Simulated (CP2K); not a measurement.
**A series of single points on Na2S**

System: Na2S (3 atoms in the cell).
Method: Kohn-Sham DFT of a periodic cell, LDA, GTH-PADE with UZH-DZVP basis, no spin polarisation (CP2K 2026.2).

The 6 runs differ only in the geometry, by an even scaling of the cell at fixed fractional positions. The structure derives from an entry of the Crystallography Open Database.

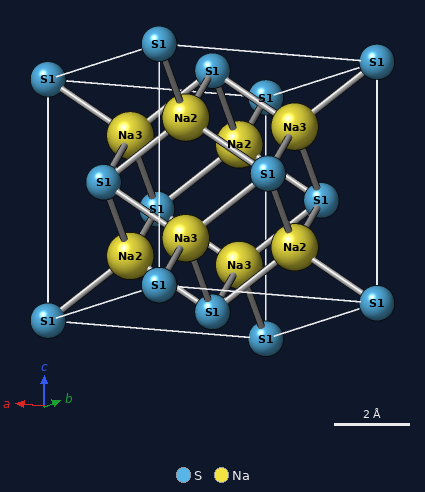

Figure 1. The structure of run 4 (ball-and-stick view of the cell 4 times as large as that of the calculation, set on its symmetry axes, seen at an oblique angle; atoms are numbered from 1 in the order of the input). An atom can appear more than once, as a periodic image.

**Input of run 4**
```
&GLOBAL
  PROJECT na2s_eos
  RUN_TYPE ENERGY_FORCE
  PRINT_LEVEL LOW
&END GLOBAL
&FORCE_EVAL
  METHOD QS
  STRESS_TENSOR ANALYTICAL
  &DFT
    BASIS_SET_FILE_NAME BASIS_MOLOPT_UZH
    POTENTIAL_FILE_NAME GTH_POTENTIALS
    WFN_RESTART_FILE_NAME previous-RESTART.kp
    &MGRID
      CUTOFF 1350
      REL_CUTOFF 60
      NGRIDS 5
    &END MGRID
    &QS
      METHOD GPW
      EPS_DEFAULT 1.0E-9
    &END QS
    &KPOINTS
      SCHEME MONKHORST-PACK 7 7 7
      GAMMA_CENTERED T
      SYMMETRY T
      SYMMETRY_BACKEND SPGLIB
    &END KPOINTS
    &SCF
      SCF_GUESS RESTART
      EPS_SCF 1.0E-6
      MAX_SCF 100
      ADDED_MOS 12
      CHOLESKY OFF
      EPS_EIGVAL 1.0E-7
      &DIAGONALIZATION ON
        ALGORITHM STANDARD
      &END DIAGONALIZATION
      &MIXING ON
        METHOD BROYDEN_MIXING
        ALPHA 0.4
        BETA 1.5
        NBUFFER 8
      &END MIXING
      &SMEAR ON
        METHOD FERMI_DIRAC
        ELECTRONIC_TEMPERATURE [K] 580.226
      &END SMEAR
    &END SCF
    &XC
      &XC_FUNCTIONAL
        &LDA_X
        &END LDA_X
        &LDA_C_PW
        &END LDA_C_PW
      &END XC_FUNCTIONAL
    &END XC
    &PRINT
      &KPOINTS ON
      &END KPOINTS
      &MULLIKEN ON
      &END MULLIKEN
      &MO ON
        ENERGIES T
        OCCUPATION_NUMBERS T
        &EACH
          QS_SCF 0
        &END EACH
        ADD_LAST NUMERIC
      &END MO
    &END PRINT
  &END DFT
  &SUBSYS
    &CELL
      ABC 4.6600874541 4.6600874541 4.6600874541
      ALPHA_BETA_GAMMA 60.0000000000 59.9999999994 59.9999999994
      PERIODIC XYZ
    &END CELL
    &COORD
      SCALED
      S   0.0000000000 0.0000000000 0.0000000000
      Na  0.7500000000 0.7500000000 0.7500000000
      Na  0.2500000000 0.2500000000 0.2500000000
    &END COORD
    &KIND S
      BASIS_SET DZVP-MOLOPT-PBE-GTH-q6
      POTENTIAL GTH-PADE-q6
    &END KIND
    &KIND Na
      BASIS_SET DZVP-MOLOPT-PBE-GTH-q9
      POTENTIAL GTH-PADE-q9
    &END KIND
    &PRINT
      &ATOMIC_COORDINATES ON
      &END ATOMIC_COORDINATES
      &CELL ON
      &END CELL
      &SYMMETRY ON
      &END SYMMETRY
    &END PRINT
  &END SUBSYS
  &PRINT
    &FORCES ON
    &END FORCES
    &STRESS_TENSOR ON
    &END STRESS_TENSOR
  &END PRINT
&END FORCE_EVAL
```

Command:
```bash
OMP_NUM_THREADS=2 cp2k.psmp -i na2s_eos.inp -o na2s_eos.out
```

Run 3 has the same physical settings and fractional positions; its lattice vectors (Å) are:
```
   4.598357    0.000000    0.000000
   2.299179    3.982294    0.000000
   2.299179    1.327431    3.754543
```

**Results, with one run withheld**

```tsv
run	volume per atom (Å³)	free energy per atom, from the lowest run given (meV)	pressure (GPa)	gap on the mesh (eV)
1	21.982	0.00	0.25	2.36
2	22.450	0.29	−0.43	2.29
3	22.918	?	?	?
4	23.853	11.69	−2.08	2.09
5	24.321	18.41	−2.52	2.03
6	24.789	26.34	−2.91	1.97
```

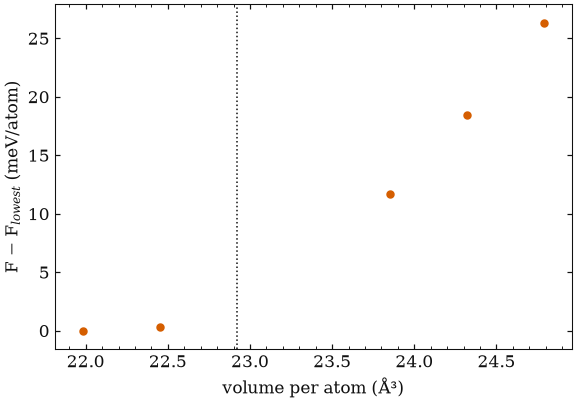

Figure 2. Free energy per atom of the runs given; the dotted line marks run 3.

What should run 3 give?

A cubic polynomial in V^(−2/3) (the Birch–Murnaghan form), fitted to the 5 runs given, misses them by under 0.01 meV per atom. With x = V^(−2/3) − 0.12210 Å⁻², it reads F = 6.8585 − 2961.6 x + 3.1221e+05 x² + 3.6634e+05 x³ (meV per atom). At run 3 it gives 2.47 meV per atom, and the run itself gives 2.47. The slope of the fit gives a pressure −dF/dV of −1.04 GPa there, and the run prints −1.04 GPa. The fit has its minimum at 22.146 Å³ per atom, where V d²F/dV² gives 32.8 GPa: the bulk modulus at this level, since symmetry fixes the shape and the positions. The gap on the mesh goes, without turning, from 2.36 eV in run 1 to 1.97 eV in run 6; run 3 has 2.22 eV. These are gaps of this functional on this mesh, which can miss the band edges; they aren't the measured gap.

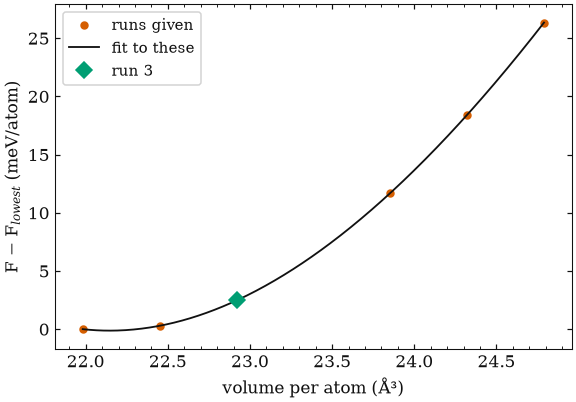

Figure 3. The fit and the withheld run.

**Some lines of the output (run 3)**
```
[...]
 CELL| Volume [angstrom^3]:                                            68.753230
 CELL_REF| Volume [angstrom^3]:                                        68.753230
                        Smear method:                                FERMI_DIRAC
  Step     Update method      Time    Convergence         Total energy    Change
  Fermi energy:                                                 0.09001725255062
  Total energy:                                              -105.89503002148034
  Total energy (extrapolated to T->0):                       -105.89503002147997
 MO| E(Fermi):            0.090017 a.u.          2.449494 eV
```

Run times: 6 timed runs behind this (LDA single point; inputs of 3 atoms) took 11 to 13 s of wall time each (median 12 s), on 2 threads of Arm Neoverse V2. The hosts were shared with other jobs.
